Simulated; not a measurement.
# Charge state +1 of Cl_i (8-fold void) in NaCl (Fm-3m)

One charge state (+1) of a self-interstitial in NaCl (Fm-3m), run in a cell of 54 host atoms with 1 Cl put in.

Main program and level: unnamed code; plane-wave PAW DFT, PBEsol and r2SCAN; relaxation and single points of a defect supercell at fixed charge in a uniform background.

### 1. Starting point

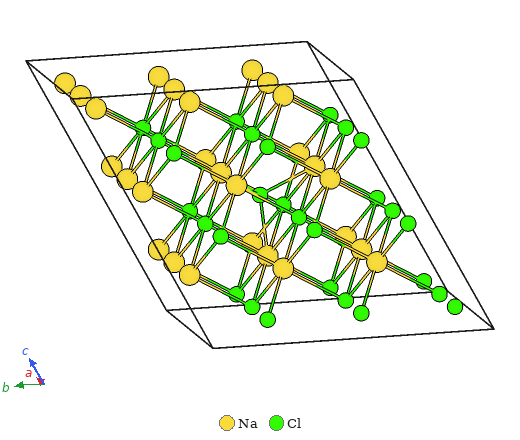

Start, viewed from a free direction; sodium yellow, chlorine green. Bonds to atoms that aren't drawn are left out.

The cell holds 55 atoms: 27 Na and 28 Cl. Its edges and angles: a = 11.883 Å, b = 11.883 Å, c = 11.883 Å, α = 60.0°, β = 60.0°, γ = 60.0°. It derives from NaCl (space group Fm-3m). Nearest the centre at fractional (0.250, 0.250, 0.917): Cl55 at 0.00 Å, Na25 at 2.43 Å, Cl2 at 2.43 Å, Na19 at 2.43 Å, Na7 at 2.43 Å, Cl12 at 2.43 Å, Cl24 at 2.43 Å, Na29 at 2.43 Å. The cell carries charge +1.

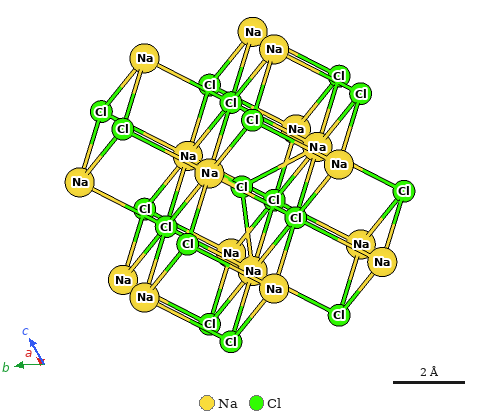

The atoms within 5 Å of the centre.

As a file:

```xyz
55
Lattice="0.0000 8.4029 8.4029 8.4029 0.0000 8.4029 8.4029 8.4029 0.0000" Properties=species:S:1:pos:R:3 pbc="T T T"
Na    0.0000    0.0000    0.0000
Cl    2.8010    2.8010    2.8010
Na    2.8010    2.8010    0.0000
Cl    5.6019    5.6019    2.8010
Na    5.6019    5.6019    0.0000
Cl    8.4029    8.4029    2.8010
Na    2.8010    0.0000    2.8010
Cl    5.6019    2.8010    5.6019
Na    5.6019    2.8010    2.8010
Cl    8.4029    5.6019    5.6019
Na    8.4029    5.6019    2.8010
Cl   11.2038    8.4029    5.6019
Na    5.6019    0.0000    5.6019
Cl    8.4029    2.8010    8.4029
Na    8.4029    2.8010    5.6019
Cl   11.2038    5.6019    8.4029
Na   11.2038    5.6019    5.6019
Cl   14.0048    8.4029    8.4029
Na    0.0000    2.8010    2.8010
Cl    2.8010    5.6019    5.6019
Na    2.8010    5.6019    2.8010
Cl    5.6019    8.4029    5.6019
Na    5.6019    8.4029    2.8010
Cl    8.4029   11.2038    5.6019
Na    2.8010    2.8010    5.6019
Cl    5.6019    5.6019    8.4029
Na    5.6019    5.6019    5.6019
Cl    8.4029    8.4029    8.4029
Na    8.4029    8.4029    5.6019
Cl   11.2038   11.2038    8.4029
Na    5.6019    2.8010    8.4029
Cl    8.4029    5.6019   11.2038
Na    8.4029    5.6019    8.4029
Cl   11.2038    8.4029   11.2038
Na   11.2038    8.4029    8.4029
Cl   14.0048   11.2038   11.2038
Na    0.0000    5.6019    5.6019
Cl    2.8010    8.4029    8.4029
Na    2.8010    8.4029    5.6019
Cl    5.6019   11.2038    8.4029
Na    5.6019   11.2038    5.6019
Cl    8.4029   14.0048    8.4029
Na    2.8010    5.6019    8.4029
Cl    5.6019    8.4029   11.2038
Na    5.6019    8.4029    8.4029
Cl    8.4029   11.2038   11.2038
Na    8.4029   11.2038    8.4029
Cl   11.2038   14.0048   11.2038
Na    5.6019    5.6019   11.2038
Cl    8.4029    8.4029   14.0048
Na    8.4029    8.4029   11.2038
Cl   11.2038   11.2038   14.0048
Na   11.2038   11.2038   11.2038
Cl   14.0048   14.0048   14.0048
Cl    9.8034    9.8034    4.2014
```

Screening for the image-charge correction: ε∞ = 2.56, ε0 = 6.02, from a response run on this crystal (DFPT, PBEsol) at that run's own cell.

The cell's shortest repeat is 11.9 Å.

### 2. Relaxing the atoms, PBEsol

Random displacements of about 0.05 Å break the site symmetry at the start, so that the relaxation can reach a distorted minimum if there is one. Forces are taken at one point at (¼, ¼, ¼). The cell holds 1 electron fewer than the neutral one, with a uniform background that keeps it neutral on the whole.

A first try with fixed occupations did not converge (100 cycles in all, 33 s). This run has a Fermi–Dirac width of 0.01 eV.

qp1.relax_smeared/input.yaml

```yaml
crystal:
  lattice:
    - [0.0, 2.80096063, 2.80096063]
    - [2.80096063, 0.0, 2.80096063]
    - [2.80096063, 2.80096063, 0.0]
  atoms:
    - { symbol: Na, position: [0.0, 0.0, 0.0] }
    - { symbol: Cl, position: [0.5, 0.5, 0.5] }
  supercell: [3, 3, 3]
  defects: [{ interstitial: { symbol: Cl, position: [0.25, 0.25, 0.916667] } }]
total_charge: 1
basis:
  ecutwfc: 420
  xc_grid: 2
hamiltonian:
  xc: pbesol
  pseudopotentials: { kind: paw, paw: { folder: soft_1 }, xc_functional: pbe }
kpoints:
  mp_grid: { grid: [1, 1, 1], shift: [0.25, 0.25, 0.25] }
scf:
  occupations: { method: fermi_dirac, width: 0.01 }
  max_iter: 100
output:
  forces: true
  charged_corrections: { epsilon: 2.56, static_epsilon: 6.02 }
relax:
  f_tol: 0.02
  max_steps: 80
  random_displacement: { amplitude: 0.05, seed: 4924 }
checkpoint:
  write: "../qp1.relax_smeared.run"
  compress: false
  write_wavefunctions: true
  write_every: 100000
```

Command:

```sh
$ dft run input.yaml --threads 4 --pin off --max-ram 7536MiB --backend cpu --events-out ev --progress --plain --runs-dir out
```

Numbers of over 12 decimals in the logs are rounded to 6 here.

The program printed:

```text
[... repeated set-up lines and file paths are left out, and long positions are rounded to six places ...]
Engine: dft, x86_64-unknown-linux-gnu
Pseudopotentials: kind: paw
Pseudopotential: Na, paw, valence charge 9, recommended cutoff 420 eV (normal), soft_1/Na.paw
Pseudopotential: Cl, paw, valence charge 7, recommended cutoff 420 eV (normal), soft_1/Cl.paw
Functional definition: PBEsol
  exchange = pbesol_x
  correlation = pbesol_c
Crystal: 55 atoms, lattice volume = 1186.628 Å³
Basis set: ecut = 420 eV, 23289 PW (Γ), exchange–correlation on 160×160×160 points (8 copies of the dense FFT grid, shifted against one another)
Bands: 274, of which v1, the nominal top of the filled ones, is band 219 counted from 1 (218 counted from 0)
Symmetry: 1 space group operations
k-points: 1
Non-local potential: Na, projectors of the file, l = 0: 3, l = 1: 2, l = 2: 1
Non-local potential: Cl, projectors of the file, l = 0: 2, l = 1: 2, l = 2: 1
PAW form: soft (Blöchl's): semilocal exchange-correlation on the pseudo side does not see the compensation charge
PAW frozen core: Na, regenerated for the run's functional, and the local potential with it (the file was generated under x = pbe(κ = 0.804, μ = 0.219515), c = pbe(β = 0.066725))
PAW frozen core: Cl, regenerated for the run's functional, and the local potential with it (the file was generated under x = pbe(κ = 0.804, μ = 0.219515), c = pbe(β = 0.066725))
PAW one-centre angular grid: Na, 110 points (default); XC on 64 Gauss nodes
PAW one-centre angular grid: Cl, 110 points (default); XC on 64 Gauss nodes
Initial density: superposition of atomic densities (chi_scale 0.1, normalization cell, long waves kept (reshape's long-wave potential 0.25 eV rms))
Initial wavefunctions: pseudopotential atomic-orbital guess
Functional: x = pbesol(κ = 0.804, μ = 0.123457), c = pbesol(β = 0.046)
SCF iter   1: F=—  HF=-69678.973495 eV  |F-HF|=—  |Δ(HF+E_count)|=         —  Δρ=8.00e-2  dr2=7.25e1  ethr=3.10e-3  ⟨swp⟩=6.0  Hψ=1001  notcnv=0  defer=34
preconditioner: auto → Resta (q_TF=auto, 2.311 Å⁻¹)  ε∞=3.0  [insulator: Δε(μ)=0.179 eV  Ē_g=11.232 eV  σ=0.010 eV  W_gap=1.00  n_scr=258 (ndim 8)  ℏωp=16.1 eV  f_vac=0.000  D(μ)=0.05/eV (n_scr^D=0)  ε∞_Penn≈3.0]
SCF iter   2: F=—  HF=-69651.754775 eV  |F-HF|=—  |Δ(HF+E_count)|=    2.72e1  Δρ=3.06e-2  dr2=1.62e1  ethr=3.10e-3  ⟨swp⟩=3.0  Hψ=552  notcnv=0  defer=46
SCF iter   3: F=—  HF=-69647.034088 eV  |F-HF|=—  |Δ(HF+E_count)|=    4.72e0  Δρ=2.03e-2  dr2=6.50e0  ethr=3.10e-3  ⟨swp⟩=3.0  Hψ=524  notcnv=0  defer=46
SCF iter   4: F=—  HF=-69645.579618 eV  |F-HF|=—  |Δ(HF+E_count)|=    1.45e0  Δρ=1.00e-2  dr2=1.36e0  ethr=1.48e-3  ⟨swp⟩=3.0  Hψ=445  notcnv=0  defer=46
SCF iter   5: F=—  HF=-69645.442384 eV  |F-HF|=—  |Δ(HF+E_count)|=   1.37e-1  Δρ=1.37e-2  dr2=2.19e0  ethr=3.11e-4  ⟨swp⟩=4.0  Hψ=361  notcnv=0  defer=46
SCF iter   6: F=—  HF=-69645.280071 eV  |F-HF|=—  |Δ(HF+E_count)|=   1.62e-1  Δρ=7.92e-3  dr2=8.92e-1  ethr=3.11e-4  ⟨swp⟩=3.0  Hψ=438  notcnv=0  defer=46
SCF iter   7: F=—  HF=-69645.297683 eV  |F-HF|=—  |Δ(HF+E_count)|=   1.76e-2  Δρ=1.11e-2  dr2=1.80e0  ethr=2.04e-4  ⟨swp⟩=1.0  Hψ=228  notcnv=0  defer=46
SCF iter   8: F=—  HF=-69645.342886 eV  |F-HF|=—  |Δ(HF+E_count)|=   4.52e-2  Δρ=1.19e-2  dr2=1.88e0  ethr=2.04e-4  ⟨swp⟩=1.0  Hψ=228  notcnv=0  defer=46
SCF iter   9: F=—  HF=-69645.330606 eV  |F-HF|=—  |Δ(HF+E_count)|=   1.23e-2  Δρ=1.12e-2  dr2=1.79e0  ethr=2.04e-4  ⟨swp⟩=1.0  Hψ=228  notcnv=0  defer=46
SCF iter  10: F=—  HF=-69645.298590 eV  |F-HF|=—  |Δ(HF+E_count)|=   3.20e-2  Δρ=9.71e-3  dr2=1.41e0  ethr=2.04e-4  ⟨swp⟩=1.0  Hψ=316  notcnv=0  defer=46
SCF iter  11: F=—  HF=-69645.235172 eV  |F-HF|=—  |Δ(HF+E_count)|=   6.34e-2  Δρ=2.55e-3  dr2=8.38e-2  ethr=2.04e-4  ⟨swp⟩=1.0  Hψ=228  notcnv=0  defer=46
SCF iter  12: F=—  HF=-69645.233792 eV  |F-HF|=—  |Δ(HF+E_count)|=   1.38e-3  Δρ=2.65e-3  dr2=1.00e-1  ethr=1.91e-5  ⟨swp⟩=3.0  Hψ=237  notcnv=0  defer=46
SCF iter  13: F=—  HF=-69645.231930 eV  |F-HF|=—  |Δ(HF+E_count)|=   1.86e-3  Δρ=9.82e-4  dr2=1.72e-2  ethr=1.91e-5  ⟨swp⟩=1.0  Hψ=228  notcnv=0  defer=46
SCF iter  14: F=—  HF=-69645.234243 eV  |F-HF|=—  |Δ(HF+E_count)|=   2.31e-3  Δρ=2.85e-3  dr2=1.15e-1  ethr=3.93e-6  ⟨swp⟩=2.0  Hψ=340  notcnv=0  defer=46  recentre
SCF iter  15: F=—  HF=-69645.231691 eV  |F-HF|=—  |Δ(HF+E_count)|=   2.55e-3  Δρ=6.01e-4  dr2=4.91e-3  ethr=3.93e-6  ⟨swp⟩=1.0  Hψ=228  notcnv=0  defer=46
SCF iter  16: F=—  HF=-69645.232477 eV  |F-HF|=—  |Δ(HF+E_count)|=   7.86e-4  Δρ=3.12e-4  dr2=1.62e-3  ethr=1.12e-6  ⟨swp⟩=1.0  Hψ=274  notcnv=0  defer=46
SCF iter  17: F=—  HF=-69645.232451 eV  |F-HF|=—  |Δ(HF+E_count)|=   2.58e-5  Δρ=1.38e-4  dr2=3.63e-4  ethr=3.71e-7  ⟨swp⟩=1.0  Hψ=228  notcnv=0  defer=46
SCF iter  18: F=—  HF=-69645.232444 eV  |F-HF|=—  |Δ(HF+E_count)|=   7.22e-6  Δρ=6.29e-5  dr2=8.56e-5  ethr=8.28e-8  ⟨swp⟩=1.0  Hψ=228  notcnv=0  defer=46
SCF iter  19: F=—  HF=-69645.232443 eV  |F-HF|=—  |Δ(HF+E_count)|=   1.20e-6  Δρ=6.76e-5  dr2=5.82e-5  ethr=1.95e-8  ⟨swp⟩=2.0  Hψ=230  notcnv=0  defer=46
SCF iter  20: F=-69645.232439 eV  HF=-69645.232442 eV  |F-HF|=3.00e-6  |Δ(HF+E_count)|=   1.37e-6  Δρ=1.46e-5  dr2=3.72e-6  ethr=2.28e-9  ⟨swp⟩=3.0  Hψ=810  notcnv=0
SCF 1 converged in 20 iterations: F = -69645.232439 eV  dr2 = 3.72e-6
  greatest PAW one-centre occupation: 0.999 electrons in one spin orbital (limit 2), on the Na atom at site 28 (counted from 0), in its partial waves of l = 0
relax step   1: F+E_penalty+E_count = -69645.23243869 eV  Δ(F+E_penalty+E_count) = +0.000e0 eV  max|allowed force component| = 1.613e0 eV/Å  Δτ_max = 0.0000 Å  (20 SCF iters, dr2 threshold 1.00e-5 eV, accepted)
[... the SCF cycles and remarks between the steps are left out from here to the last step ...]
relax step   2: F+E_penalty+E_count = -69647.10749020 eV  Δ(F+E_penalty+E_count) = -1.875e0 eV  max|allowed force component| = 1.093e0 eV/Å  Δτ_max = 0.1991 Å  (21 SCF iters, dr2 threshold 1.00e-4 eV, accepted)
relax step   3: F+E_penalty+E_count = -69647.98387356 eV  Δ(F+E_penalty+E_count) = -8.764e-1 eV  max|allowed force component| = 1.258e0 eV/Å  Δτ_max = 0.1986 Å  (8 SCF iters, dr2 threshold 7.47e-5 eV, accepted)
relax step   4: F+E_penalty+E_count = -69648.36338661 eV  Δ(F+E_penalty+E_count) = -3.795e-1 eV  max|allowed force component| = 1.002e0 eV/Å  Δτ_max = 0.1946 Å  (7 SCF iters, dr2 threshold 1.00e-4 eV, accepted)
relax step   5: F+E_penalty+E_count = -69648.69282919 eV  Δ(F+E_penalty+E_count) = -3.294e-1 eV  max|allowed force component| = 8.769e-1 eV/Å  Δτ_max = 0.1998 Å  (6 SCF iters, dr2 threshold 1.00e-4 eV, accepted)
relax step   6: F+E_penalty+E_count = -69648.99803872 eV  Δ(F+E_penalty+E_count) = -3.052e-1 eV  max|allowed force component| = 6.926e-1 eV/Å  Δτ_max = 0.1989 Å  (6 SCF iters, dr2 threshold 1.00e-4 eV, accepted)
relax step   7: F+E_penalty+E_count = -69649.23579823 eV  Δ(F+E_penalty+E_count) = -2.378e-1 eV  max|allowed force component| = 4.049e-1 eV/Å  Δτ_max = 0.1949 Å  (5 SCF iters, dr2 threshold 1.00e-4 eV, accepted)
relax step   8: F+E_penalty+E_count = -69649.41956414 eV  Δ(F+E_penalty+E_count) = -1.838e-1 eV  max|allowed force component| = 3.173e-1 eV/Å  Δτ_max = 0.2000 Å  (5 SCF iters, dr2 threshold 5.60e-5 eV, accepted)
relax step   9: F+E_penalty+E_count = -69649.58538192 eV  Δ(F+E_penalty+E_count) = -1.658e-1 eV  max|allowed force component| = 1.874e-1 eV/Å  Δτ_max = 0.1949 Å  (6 SCF iters, dr2 threshold 3.44e-5 eV, accepted)
relax step  10: F+E_penalty+E_count = -69649.65994368 eV  Δ(F+E_penalty+E_count) = -7.456e-2 eV  max|allowed force component| = 1.385e-1 eV/Å  Δτ_max = 0.1981 Å  (7 SCF iters, dr2 threshold 1.23e-5 eV, accepted)
relax step  11: F+E_penalty+E_count = -69649.65670828 eV  Δ(F+E_penalty+E_count) = +3.235e-3 eV  max|allowed force component| = 2.964e-1 eV/Å  Δτ_max = 0.1007 Å  (6 SCF iters, dr2 threshold 6.69e-6 eV, rejected (line search))
relax step  12: F+E_penalty+E_count = -69649.68158373 eV  Δ(F+E_penalty+E_count) = -2.164e-2 eV  max|allowed force component| = 3.601e-2 eV/Å  Δτ_max = 0.0500 Å  (8 SCF iters, accepted)
relax step  13: F+E_penalty+E_count = -69649.68463958 eV  Δ(F+E_penalty+E_count) = -3.056e-3 eV  max|allowed force component| = 3.143e-2 eV/Å  Δτ_max = 0.0349 Å  (7 SCF iters, accepted)
relax step  14: F+E_penalty+E_count = -69649.68663717 eV  Δ(F+E_penalty+E_count) = -1.998e-3 eV  max|allowed force component| = 3.649e-2 eV/Å  Δτ_max = 0.0953 Å  (8 SCF iters, accepted)
relax step  15: F+E_penalty+E_count = -69649.69017165 eV  Δ(F+E_penalty+E_count) = -3.534e-3 eV  max|allowed force component| = 4.826e-2 eV/Å  Δτ_max = 0.1952 Å  (7 SCF iters, dr2 threshold 1.01e-6 eV, accepted)
relax step  16: F+E_penalty+E_count = -69649.69278602 eV  Δ(F+E_penalty+E_count) = -2.614e-3 eV  max|allowed force component| = 3.440e-2 eV/Å  Δτ_max = 0.0192 Å  (5 SCF iters, dr2 threshold 2.33e-6 eV, accepted)
relax step  17: F+E_penalty+E_count = -69649.69632546 eV  Δ(F+E_penalty+E_count) = -3.539e-3 eV  max|allowed force component| = 2.357e-2 eV/Å  Δτ_max = 0.0872 Å  (7 SCF iters, dr2 threshold 6.01e-7 eV, accepted)
relax step  18: F+E_penalty+E_count = -69649.69574684 eV  Δ(F+E_penalty+E_count) = +5.786e-4 eV  max|allowed force component| = 9.472e-2 eV/Å  Δτ_max = 0.1964 Å  (8 SCF iters, rejected (line search))
relax step  19: F+E_penalty+E_count = -69649.69834176 eV  Δ(F+E_penalty+E_count) = -2.016e-3 eV  max|allowed force component| = 1.723e-2 eV/Å  Δτ_max = 0.0958 Å  (8 SCF iters, accepted)
relax step  20: F+E_penalty+E_count = -69649.69945889 eV  Δ(F+E_penalty+E_count) = -1.117e-3 eV  max|allowed force component| = 1.537e-2 eV/Å  Δτ_max = 0.0951 Å  (8 SCF iters, accepted)
SCF iter   1: F=—  HF=-69649.716239 eV  |F-HF|=—  |Δ(HF+E_count)|=         —  Δρ=2.39e-3  dr2=6.39e-2  ethr=1.55e-4  ⟨swp⟩=6.0  Hψ=757  notcnv=0  defer=18
SCF iter   2: F=—  HF=-69649.701936 eV  |F-HF|=—  |Δ(HF+E_count)|=   1.43e-2  Δρ=1.34e-3  dr2=1.09e-2  ethr=1.46e-5  ⟨swp⟩=4.0  Hψ=440  notcnv=0  defer=49
SCF iter   3: F=—  HF=-69649.699713 eV  |F-HF|=—  |Δ(HF+E_count)|=   2.22e-3  Δρ=5.74e-4  dr2=2.30e-3  ethr=2.48e-6  ⟨swp⟩=3.0  Hψ=342  notcnv=0  defer=49
SCF iter   4: F=—  HF=-69649.699164 eV  |F-HF|=—  |Δ(HF+E_count)|=   5.49e-4  Δρ=7.47e-5  dr2=4.37e-5  ethr=5.26e-7  ⟨swp⟩=2.0  Hψ=422  notcnv=0  defer=49
SCF iter   5: F=—  HF=-69649.699789 eV  |F-HF|=—  |Δ(HF+E_count)|=   6.25e-4  Δρ=1.32e-5  dr2=1.91e-6  ethr=9.97e-9  ⟨swp⟩=3.0  Hψ=383  notcnv=0  defer=49
SCF iter   6: F=—  HF=-69649.699790 eV  |F-HF|=—  |Δ(HF+E_count)|=   6.84e-7  Δρ=4.86e-6  dr2=3.60e-7  ethr=4.36e-10  ⟨swp⟩=3.0  Hψ=339  notcnv=0  defer=49
SCF iter   7: F=-69649.699790 eV  HF=-69649.699790 eV  |F-HF|=1.12e-9  |Δ(HF+E_count)|=   9.95e-8  Δρ=1.37e-6  dr2=2.99e-8  ethr=2.28e-11  ⟨swp⟩=5.0  Hψ=864  notcnv=0
SCF 21 converged in 7 iterations: F = -69649.699790 eV  dr2 = 2.99e-8
relax step  21: F+E_penalty+E_count = -69649.69978965 eV  Δ(F+E_penalty+E_count) = -3.308e-4 eV  max|allowed force component| = 1.627e-2 eV/Å  Δτ_max = 0.0593 Å  (7 SCF iters, accepted)
NSCF: frozen V_eff on 1 k-points
the band table was solved once a step of the walk had ended and its energy, with any forces and stress, was formed, with the checks that follow a solve (1220 applications of the Hamiltonian). They found nothing against the state; [...]
SCF converged after 7 iterations
Free energy (F): -69649.699790 eV
Harris-Foulkes:  -69649.699790 eV  (|F-HF|=1.12e-9)
Internal energy: -69649.699790 eV  (E = F + TS)
E sigma→0 (E₀):  -69649.699790 eV
Fermi energy:    2.472605 eV
--- Per-component energies (eV) ---
  E_band       = -6231.079257
  E_kinetic    = 7350.812695
  E_local      = -45101.305427  (includes V_loc(G=0)·N_el)
  E_nonlocal   = 8412.497066
  E_hartree    = 15185.020306
  E_xc         = -3974.862642
  E_vxc        = -4537.696196  (∫ρ·V_xc dr)
  E_paw        = -25620.397356  (= ΣΔE_a)
  E_vpaw       = -2725.431170  (= ΣTr[D̂ρ^β])
  E_aug_tail   = 0.003792  (compensation charges beyond the density's cutoff)
  E_ewald      = -25905.141058
  E_core_change = 3.672835  (= ΣΔE_core)
  E_smearing   = -0.000000  (= −TS)
  E_closure    = -0.000000  (closes the sum)
  E_deformation_potential = 10.395919  (in the stress; not in F)
  Σ components = -69649.699790   (vs F -69649.699790, Δ=0.00e0)
--- Forces (eV/Å), atoms counted from 1 ---
  atom   1  Na    -0.00130954     0.00222570     0.00085562
  atom   2  Cl     0.01624787    -0.00082279    -0.01605257
  [... 3 atoms left out ...]
  atom   6  Cl     0.00001267    -0.00199973     0.00079698
  atom   7  Na    -0.00118801     0.00296733     0.00080580
  [... 4 atoms left out ...]
  atom  12  Cl     0.00049147    -0.00200145    -0.00105196
  [... 6 atoms left out ...]
  atom  19  Na     0.01164607    -0.00027475     0.01627126
  atom  20  Cl    -0.00087384     0.00475083     0.00219857
  [... 3 atoms left out ...]
  atom  24  Cl    -0.01474510     0.00312979     0.01459433
  atom  25  Na    -0.01627193    -0.00033397    -0.01173301
  [... 3 atoms left out ...]
  atom  29  Na     0.00149002     0.00349056    -0.00102691
  [... 25 atoms left out ...]
  atom  55  Cl     0.00001999    -0.00402828    -0.00009622
  max |Σ_I F_I| component: 4.17e-5 eV/Å
--- Charged-cell corrections in eV (Makov–Payne, q = +1.000 e, ε = 6.020) ---
  F (periodic)     = -69649.699790  (uncorrected; the corrections below are reported, never added to it)
  E_corr1          = +0.326282  (monopole, q²α_M/2εL)
  F Makov-Payne    = -69649.373507  (F + E_corr1; no measured alignment; for a localised charge, not one spread in a band: unchecked)
  no potential alignment in this run, which stands beside a crystal: run the host's input off dft write-host-input, and read the two finished runs by dft place-levels (neither reads a slab, a wire or a sheet, whose cell leaves a vacuum)
--- Band table (eV) ---
  k-point 0: bands = ["-47.4130", "-47.4129", "-47.2654", "-47.2629", [... 266 left out ...] "11.1584", "11.2046", "11.2144", "11.2401"]
--- Relaxed structure (21 steps of the walk, 19 accepted, 0 SCFs on fresh bases) ---
  F+E_penalty+E_count = -69649.69978965 eV   max|allowed force component| = 1.627e-2 eV/Å
  atoms:
    - { symbol: Na, position: [-0.006381, 0.000811, -0.000688] }
    - { symbol: Cl, position: [0.142383, 0.167599, 0.188292] }
    [... 3 atoms left out ...]
    - { symbol: Cl, position: [0.167011, 0.161246, 0.834209] }
    - { symbol: Na, position: [-0.006024, 0.339815, -0.007692] }
    [... 4 atoms left out ...]
    - { symbol: Cl, position: [0.167272, 0.503114, 0.834322] }
    [... 6 atoms left out ...]
    - { symbol: Na, position: [0.330839, -0.048941, -0.000894] }
    - { symbol: Cl, position: [0.496091, 0.174259, 0.163358] }
    [... 3 atoms left out ...]
    - { symbol: Cl, position: [0.525338, 0.167896, 0.804778] }
    - { symbol: Na, position: [0.331230, 0.384500, -0.000505] }
    [... 3 atoms left out ...]
    - { symbol: Na, position: [0.325329, 0.339833, 0.660791] }
    [... 25 atoms left out ...]
    - { symbol: Cl, position: [0.334542, 0.167690, 0.995971] }
```

Wall time 2 min (4 threads of Intel Xeon 6975P-C (Granite Rapids), shared host); peak memory 2.1 GiB.

(Part 1 of 2 ends here.)

[Logs are printed without paths, hosts, clocks, repeated set-up lines and the standing remarks that a program may print on its own settings, such as how far it seeks lower states.]

[Hosts, paths, dates, database ids (printed as entryN), source tags and the programs' standing remarks are cut or masked in the printed files.]

[A defect's name tells the site on which it was built; relaxed atoms can leave that site.]

[For some hosts the program warned that the k-mesh of the response run may be too coarse for force constants and the static dielectric constant; such warnings are not shown here.]
